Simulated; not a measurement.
# How the valence spectrum of WC changes with photon energy

Qusongite (WC), hexagonal, space group P6̄m2 (No. 187), with a = 2.907 Å and c = 2.837 Å. Computed with PBE (a plane-wave cutoff of 1290 eV and 18 × 18 × 14 k-points); the density of states was taken on 24 × 24 × 22 k-points. Each shell's density of states is weighted with its atomic cross section and broadened (Gaussian of 0.3 eV, Lorentzian of 0.05 eV growing by 0.05 eV per eV of depth).

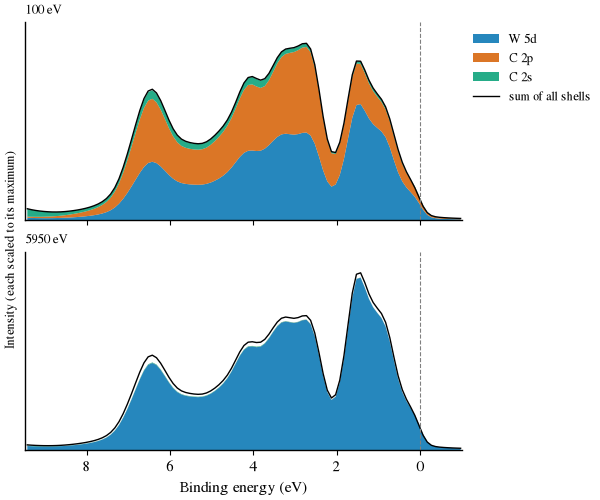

At 100 eV the plotted intensity is a mix of W 5d (53 %) and C 2p (42 %). At 5950 eV the plotted intensity is nearly all W 5d (96 %). The share of W 5d grows the most on going to the higher photon energy. Between 100 and 5950 eV the cross section per electron falls by a factor of 2.0 × 10⁶ for C 2p and of 1500 for W 5d. Another strong line lies outside the plot: C 2s at 11.0 eV (with 100 eV photons).

Measured spectra hold satellites and a background too, and their peaks are shifted by self-energy effects. Spin–orbit coupling is left out; with W it would split and shift some states.

Cost of the run (SCF, bands and DOS, PBE, WC, 2 atoms, k-mesh 18×18×14, cutoff 1290 eV, dense mesh 24×24×22): 56 s of wall time on 2 threads of Arm Neoverse V2, shared host.
